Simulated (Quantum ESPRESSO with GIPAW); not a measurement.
**LiYB4H16: NMR parameters from first principles**

Wanted: NMR shieldings for each site of LiYB4H16.

Program: Quantum ESPRESSO with GIPAW 8.0dev (patched build). Level of theory: DFT, PBEsol, plane-wave PAW (pslibrary 1.0.0 recipes), scalar-relativistic, GIPAW; a patched development version of the program. Results are calculated unless marked as measured.

### 1. Set-up

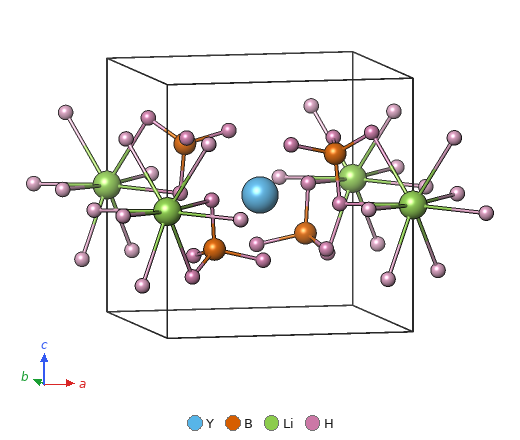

The starting structure, seen slightly off an axis (yttrium blue, boron orange, lithium green, hydrogen pink). Some periodic images of atoms are drawn too.

The cell is a computed entry of the Materials Project; it need not be the form that is stable at ambient conditions.

This structure had its atoms relaxed beforehand (DFT, PBEsol, plane-wave PAW (pslibrary 1.0.0 recipes), Quantum ESPRESSO with GIPAW), starting from the database entry, since shieldings follow bond lengths closely.

### 2. Ground state

GIPAW is a response on top of the ground state, so the wavefunctions come first. Their errors pass straight into the induced current, hence the tight threshold. No empty states are asked for: the response is solved without them. The mesh has a spacing of 0.34 Å⁻¹ at most. The PAW files were made with ld1.x from the pslibrary 1.0.0 recipes, with GIPAW reconstruction switched on.

File scf.in:

```
&control
  calculation = 'scf'
  prefix = 'x'
  outdir = './tmp/'
  pseudo_dir = './'
/
&system
  ibrav = 0
  nat = 22
  ntyp = 4
  ecutwfc = 55
  ecutrho = 330
  nbnd = 21
/
&electrons
  conv_thr = 1.0d-10
  mixing_beta = 0.7
  electron_maxstep = 100
/
ATOMIC_SPECIES
  Y 88.906 Y.pbesol-spn-kjpaw_psl.1.0.0-gipaw.UPF
  B 10.810 B.pbesol-n-kjpaw_psl.1.0.0-gipaw.UPF
  Li 6.940 Li.pbesol-sl-kjpaw_psl.1.0.0-gipaw.UPF
  H 1.008 H.pbesol-kjpaw_psl.1.0.0-gipaw.UPF
CELL_PARAMETERS angstrom
  6.27920400 0.00000000 0.00000000
  0.00000000 6.27920400 0.00000000
  0.00000000 0.00000000 6.33324700
ATOMIC_POSITIONS crystal
  Y 0.50000000 0.50000000 0.50000000
  B 0.25456037 0.74543963 0.68240782
  B 0.74543963 0.25456037 0.68240782
  B 0.25456037 0.25456037 0.31759218
  B 0.74543963 0.74543963 0.31759218
  Li 0.00000000 0.00000000 0.50000000
  H 0.55686852 0.78442267 0.27405315
  H 0.44313148 0.21557733 0.27405315
  H 0.44313148 0.78442267 0.72594685
  H 0.55686852 0.21557733 0.72594685
  H 0.21557733 0.55686852 0.72594685
  H 0.78442267 0.44313148 0.72594685
  H 0.21557733 0.44313148 0.27405315
  H 0.78442267 0.55686852 0.27405315
  H 0.13503325 0.86496675 0.77538894
  H 0.86496675 0.13503325 0.77538894
  H 0.13503325 0.13503325 0.22461106
  H 0.86496675 0.86496675 0.22461106
  H 0.23919886 0.76080114 0.48658011
  H 0.76080114 0.23919886 0.48658011
  H 0.23919886 0.23919886 0.51341989
  H 0.76080114 0.76080114 0.51341989
K_POINTS automatic
  3 3 3 0 0 0
```

The run is started by

```sh
mpirun -np 4 pw.x -nk 4 -in scf.in > scf.out
```

Output:

```text
using ibrav=0 with symmetry is DISCOURAGED, use correct ibrav instead

     bravais-lattice index     =            0
     lattice parameter (alat)  =      11.8660  a.u.
     unit-cell volume          =    1685.1254 (a.u.)^3
     number of atoms/cell      =           22
     number of atomic types    =            4
     number of electrons       =        42.00
     number of Kohn-Sham states=           21
     kinetic-energy cutoff     =      55.0000  Ry
     charge density cutoff     =     330.0000  Ry
     scf convergence threshold =      1.0E-10
     mixing beta               =       0.7000
     number of iterations used =            8  plain     mixing
     Exchange-correlation= SLA-PW-PSX-PSC
                           (   1   4  10   8   0   0   0)
[...]
Y                11.00    88.90600     Y ( 1.00)
     B                 3.00    10.81000     B ( 1.00)
     Li                3.00     6.94000     Li( 1.00)
     H                 1.00     1.00800     H ( 1.00)

      8 Sym. Ops. (no inversion) found
[...]
number of k points=     6
[...]
Dense  grid:   170773 G-vectors     FFT dimensions: (  72,  72,  72)

     Smooth grid:    92797 G-vectors     FFT dimensions: (  60,  60,  60)

     Check: negative core charge=   -0.000001

     Initial potential from superposition of free atoms

     starting charge      41.9901, renormalised to      42.0000
     Starting wfcs are   50 randomized atomic wfcs

     Self-consistent Calculation

     iteration #  1     ecut=    55.00 Ry     beta= 0.70
     Davidson diagonalization with overlap
     ethr =  1.00E-02,  avg # of iterations =  2.0

     total energy              =    -356.59137181 Ry
     estimated scf accuracy    <       2.26434874 Ry

     iteration #  2     ecut=    55.00 Ry     beta= 0.70
     Davidson diagonalization with overlap
     ethr =  5.39E-03,  avg # of iterations =  2.0

     total energy              =    -357.11126853 Ry
     estimated scf accuracy    <       0.40540140 Ry

     iteration #  3     ecut=    55.00 Ry     beta= 0.70
     Davidson diagonalization with overlap
     ethr =  9.65E-04,  avg # of iterations =  2.3

     total energy              =    -357.18709143 Ry
     estimated scf accuracy    <       0.00612775 Ry

[...]
total energy              =    -357.19500036 Ry
[...]
iteration # 11     ecut=    55.00 Ry     beta= 0.70
     Davidson diagonalization with overlap
     ethr =  8.63E-12,  avg # of iterations =  3.0

     total energy              =    -357.19500036 Ry
     estimated scf accuracy    <          2.3E-09 Ry

     iteration # 12     ecut=    55.00 Ry     beta= 0.70
     Davidson diagonalization with overlap
     ethr =  5.36E-12,  avg # of iterations =  2.0

     End of self-consistent calculation
     [one-electron energies left out]

!    total energy              =    -357.19500036 Ry
     total all-electron energy =     -6998.389468 Ry
     estimated scf accuracy    <          2.9E-11 Ry

     The total energy is the sum of the following terms:
     one-electron contribution =    -104.65630991 Ry
     hartree contribution      =      58.18310471 Ry
     xc contribution           =     -43.89836262 Ry
     ewald contribution        =     -49.88528497 Ry
     one-center paw contrib.   =    -216.93814755 Ry

     convergence has been achieved in  12 iterations
[...]
JOB DONE.
```

The job ended after 15 s (4 MPI ranks of AMD EPYC 9R45, shared host; peak memory 1.3 GiB).

It converged in 12 cycles to an estimated accuracy of 3e-11 Ry, on 6 irreducible k-points.

### 3. Shieldings

A uniform field breaks periodicity, so gipaw.x applies it as a wave of small q and takes the limit. It solves for the first-order states, builds the induced current and gets the field at each nucleus by Biot–Savart; the PAW spheres add what the smooth waves miss near the nuclei. pawproj makes the reconstruction use the PAW data sets' own projectors.

File nmr.in:

```
&inputgipaw
  job = 'nmr'
  prefix = 'x'
  tmp_dir = './tmp/'
  restart_mode = 'from_scratch'
  verbosity = 'low'
  q_gipaw = 0.01
  spline_ps = .true.
  conv_threshold = 1.0d-11
  use_nmr_macroscopic_shape = .false.
  pawproj(1) = .true.
  pawproj(2) = .true.
  pawproj(3) = .true.
  pawproj(4) = .true.
/
```

The run is started by

```sh
mpirun -np 4 gipaw.x -in nmr.in > nmr.out
```

Output:

```text
[banner, memory and clock lines left out]
[a note of our patched build left out]

     Parallelizing q-star over 1 images

     IMPORTANT: XC functional enforced from input :
     Exchange-correlation= PBESOL
                           (   1   4  10   8   0   0   0)
     Any further DFT definition will be discarded
     Please, verify this is what you really want

     Check: negative core charge=   -0.000001
[...]
projs nearly linearly dependent: l=0  n1,n2= 1, 2  s=  0.99281050
[...]
projs nearly linearly dependent: l=0  n1,n2= 1, 2  s=  0.99970544
[...]
alpha_pv=     85.0209 eV

     spline_ps is .false., expect some extrapolation errors

     q-space interpolation up to    66.00 Rydberg

     GIPAW job: nmr
     NMR macroscopic correction: no
[...]
Computing the magnetic susceptibility     isolve=0    ethr=  0.1000E-10
     Starting from scratch
     k-point #    1 of     6      pool #  1    cpu time:       1.7
[...]
End of magnetic susceptibility calculation

     f-sum rule (1st term):
           -42.2767          0.0000          0.0000
             0.0000        -42.2767          0.0000
             0.0000          0.0000        -42.2800

     f-sum rule (2nd term):
            -0.0285          0.0000          0.0000
             0.0000         -0.0285          0.0000
             0.0000          0.0000         -0.0252

     f-sum rule (should be   -42.3050):
           -42.3052          0.0000          0.0000
             0.0000        -42.3052          0.0000
             0.0000          0.0000        -42.3051

[... susceptibilities left out ...]
     Contributions to the NMR chemical shifts: -------------------------------

     Macroscopic shape contribution in ppm:                    0.00
             0.0000          0.0000          0.0000
             0.0000          0.0000          0.0000
             0.0000          0.0000          0.0000

     Core contribution in ppm:

     Atom  1  Y   pos: (  0.500000  0.500000  0.504303)  core sigma:        3553.05
     Atom  2  B   pos: (  0.254560  0.745440  0.688281)  core sigma:         164.77
     Atom  3  B   pos: (  0.745440  0.254560  0.688281)  core sigma:         164.77
     Atom  4  B   pos: (  0.254560  0.254560  0.320326)  core sigma:         164.77
     Atom  5  B   pos: (  0.745440  0.745440  0.320326)  core sigma:         164.77
     Atom  6  Li  pos: (  0.000000  0.000000  0.504303)  core sigma:           0.00
     Atom  7  H   pos: (  0.556869  0.784423  0.276412)  core sigma:           0.00
     Atom  8  H   pos: (  0.443131  0.215577  0.276412)  core sigma:           0.00
     Atom  9  H   pos: (  0.443131  0.784423  0.732195)  core sigma:           0.00
     Atom 10  H   pos: (  0.556869  0.215577  0.732195)  core sigma:           0.00
     Atom 11  H   pos: (  0.215577  0.556869  0.732195)  core sigma:           0.00
     Atom 12  H   pos: (  0.784423  0.443131  0.732195)  core sigma:           0.00
     Atom 13  H   pos: (  0.215577  0.443131  0.276412)  core sigma:           0.00
     Atom 14  H   pos: (  0.784423  0.556869  0.276412)  core sigma:           0.00
     Atom 15  H   pos: (  0.135033  0.864967  0.782062)  core sigma:           0.00
     Atom 16  H   pos: (  0.864967  0.135033  0.782062)  core sigma:           0.00
[...]
Atom 21  H   pos: (  0.239199  0.239199  0.517839)  core sigma:           0.00
     Atom 22  H   pos: (  0.760801  0.760801  0.517839)  core sigma:           0.00

     Bare contribution in ppm:

     Atom  1  Y   pos: (  0.500000  0.500000  0.504303)  bare sigma:          54.22
[...]
Atom  2  B   pos: (  0.254560  0.745440  0.688281)  bare sigma:         -19.39
[...]
Atom  3  B   pos: (  0.745440  0.254560  0.688281)  bare sigma:         -19.39
[...]
Atom  4  B   pos: (  0.254560  0.254560  0.320326)  bare sigma:         -19.39
[...]
Atom  5  B   pos: (  0.745440  0.745440  0.320326)  bare sigma:         -19.39
[...]
Atom  6  Li  pos: (  0.000000  0.000000  0.504303)  bare sigma:          15.98
[...]
Atom  7  H   pos: (  0.556869  0.784423  0.276412)  bare sigma:          24.50
[...]
Atom  8  H   pos: (  0.443131  0.215577  0.276412)  bare sigma:          24.50
[...]
Atom  9  H   pos: (  0.443131  0.784423  0.732195)  bare sigma:          24.50
[...]
Atom 10  H   pos: (  0.556869  0.215577  0.732195)  bare sigma:          24.50
[...]
Atom 11  H   pos: (  0.215577  0.556869  0.732195)  bare sigma:          24.50
[...]
Atom 12  H   pos: (  0.784423  0.443131  0.732195)  bare sigma:          24.50
[...]
Atom 13  H   pos: (  0.215577  0.443131  0.276412)  bare sigma:          24.50
[...]
Atom 14  H   pos: (  0.784423  0.556869  0.276412)  bare sigma:          24.50
[...]
Atom 15  H   pos: (  0.135033  0.864967  0.782062)  bare sigma:          23.65
[...]
Atom 16  H   pos: (  0.864967  0.135033  0.782062)  bare sigma:          23.65
[...]
Atom 15  H   pos: (  0.135033  0.864967  0.782062)  para_oo sigma:           0.00
[...]
Atom 16  H   pos: (  0.864967  0.135033  0.782062)  para_oo sigma:           0.00
[...]
Atom 21  H   pos: (  0.239199  0.239199  0.517839)  para_oo sigma:           0.00
[...]
Atom 22  H   pos: (  0.760801  0.760801  0.517839)  para_oo sigma:           0.00
[...]
Paramagnetic US L_R Q_R contribution in ppm:

     Atom  1  Y   pos: (  0.500000  0.500000  0.504303)  para_lq sigma:         970.22
[...]
Atom  2  B   pos: (  0.254560  0.745440  0.688281)  para_lq sigma:          -2.76
[...]
Atom  3  B   pos: (  0.745440  0.254560  0.688281)  para_lq sigma:          -2.76
[...]
Atom  4  B   pos: (  0.254560  0.254560  0.320326)  para_lq sigma:          -2.76
[...]
Atom  5  B   pos: (  0.745440  0.745440  0.320326)  para_lq sigma:          -2.76
[...]
Atom  6  Li  pos: (  0.000000  0.000000  0.504303)  para_lq sigma:          -0.09
[...]
Atom  7  H   pos: (  0.556869  0.784423  0.276412)  para_lq sigma:           0.00
[...]
Atom  8  H   pos: (  0.443131  0.215577  0.276412)  para_lq sigma:           0.00
[...]
Atom  9  H   pos: (  0.443131  0.784423  0.732195)  para_lq sigma:           0.00
[...]
Atom 10  H   pos: (  0.556869  0.215577  0.732195)  para_lq sigma:           0.00
[...]
Atom 11  H   pos: (  0.215577  0.556869  0.732195)  para_lq sigma:           0.00
[...]
Atom 12  H   pos: (  0.784423  0.443131  0.732195)  para_lq sigma:           0.00
[...]
Atom 13  H   pos: (  0.215577  0.443131  0.276412)  para_lq sigma:           0.00
[...]
Atom 14  H   pos: (  0.784423  0.556869  0.276412)  para_lq sigma:           0.00
[...]
Atom 15  H   pos: (  0.135033  0.864967  0.782062)  para_lq sigma:           0.00
[...]
Atom 16  H   pos: (  0.864967  0.135033  0.782062)  para_lq sigma:           0.00
[...]
Atom 21  H   pos: (  0.239199  0.239199  0.517839)  para_lq sigma:           0.00
[...]
Atom 22  H   pos: (  0.760801  0.760801  0.517839)  para_lq sigma:           0.00
[...]
Total NMR chemical shifts in ppm: ---------------------------------------
     (adopting the Simpson convention for anisotropy and asymmetry)-----------

     Atom  1  Y   pos: (  0.500000  0.500000  0.504303)  Total sigma:        2300.52
          2341.9227         -0.0000          0.0000
             0.0000       2341.9227          0.0000
             0.0000          0.0000       2217.7174

     Y       1    anisotropy:   -124.21    eta:    0.0000
[...]
Atom  2  B   pos: (  0.254560  0.745440  0.688281)  Total sigma:         118.51
           119.4384        -12.5077        -11.0317
           -12.5077        119.4384         11.0317
           -13.3793         13.3793        116.6676

     B       2    anisotropy:     37.00    eta:    0.0608
[...]
Atom  3  B   pos: (  0.745440  0.254560  0.688281)  Total sigma:         118.51
[... its tensor is left out ...]
     Atom  4  B   pos: (  0.254560  0.254560  0.320326)  Total sigma:         118.51
[... its tensor is left out ...]
     Atom  5  B   pos: (  0.745440  0.745440  0.320326)  Total sigma:         118.51
[... its tensor is left out ...]
     Atom  6  Li  pos: (  0.000000  0.000000  0.504303)  Total sigma:          85.03
            85.7060         -0.0000         -0.0000
             0.0000         85.7060         -0.0000
            -0.0000         -0.0000         83.6662

     Li      6    anisotropy:     -2.04    eta:    0.0000
[...]
Atom  7  H   pos: (  0.556869  0.784423  0.276412)  Total sigma:          25.53
            25.6734         -0.4754         -0.1801
            -0.9992         25.4690          0.3344
            -0.1822          0.0132         25.4476

     H       7    anisotropy:      1.28    eta:    0.6496
[...]
Atom  8  H   pos: (  0.443131  0.215577  0.276412)  Total sigma:          25.53
[... its tensor is left out ...]
     Atom  9  H   pos: (  0.443131  0.784423  0.732195)  Total sigma:          25.53
[... its tensor is left out ...]
     Atom 10  H   pos: (  0.556869  0.215577  0.732195)  Total sigma:          25.53
[... its tensor is left out ...]
     Atom 11  H   pos: (  0.215577  0.556869  0.732195)  Total sigma:          25.53
[... its tensor is left out ...]
     Atom 12  H   pos: (  0.784423  0.443131  0.732195)  Total sigma:          25.53
[... its tensor is left out ...]
     Atom 13  H   pos: (  0.215577  0.443131  0.276412)  Total sigma:          25.53
[... its tensor is left out ...]
     Atom 14  H   pos: (  0.784423  0.556869  0.276412)  Total sigma:          25.53
[... its tensor is left out ...]
     Atom 15  H   pos: (  0.135033  0.864967  0.782062)  Total sigma:          24.68
            24.6204         -1.7865         -1.0384
            -1.7865         24.6204          1.0384
            -1.6180          1.6180         24.8078

     H      15    anisotropy:      4.45    eta:    0.2468
[...]
Atom 16  H   pos: (  0.864967  0.135033  0.782062)  Total sigma:          24.68
[... its tensor is left out ...]
     Atom 17  H   pos: (  0.135033  0.135033  0.226544)  Total sigma:          24.68
[... its tensor is left out ...]
     Atom 18  H   pos: (  0.864967  0.864967  0.226544)  Total sigma:          24.68
[... its tensor is left out ...]
     Atom 19  H   pos: (  0.239199  0.760801  0.490768)  Total sigma:          26.28
            26.9122          0.4224         -0.0475
             0.4224         26.9122          0.0475
            -0.0577          0.0577         25.0145

     H      19    anisotropy:     -1.90    eta:    0.6628
[...]
Atom 20  H   pos: (  0.760801  0.239199  0.490768)  Total sigma:          26.28
[... its tensor is left out ...]
     Atom 21  H   pos: (  0.239199  0.239199  0.517839)  Total sigma:          26.28
[... its tensor is left out ...]
     Atom 22  H   pos: (  0.760801  0.760801  0.517839)  Total sigma:          26.28
[... its tensor is left out ...]
```

The job ended after 91 s (4 MPI ranks; peak memory 0.79 GiB).

(Part 1 of 2 ends here.)

[Banner, clock, file and message-heading lines were taken out of the pw.x and gipaw.x logs.]

[Logs are printed without paths, hosts, clocks, repeated set-up lines and the standing remarks that a program may print on its own settings, such as how far it seeks lower states.]

[Hosts, paths, dates, database ids (printed as entryN), source tags and the programs' standing remarks are cut or masked in the printed files.]

[Where no reference line passes its bar on scatter, no shift is given, so a measured shift of this compound may stand uncompared.]
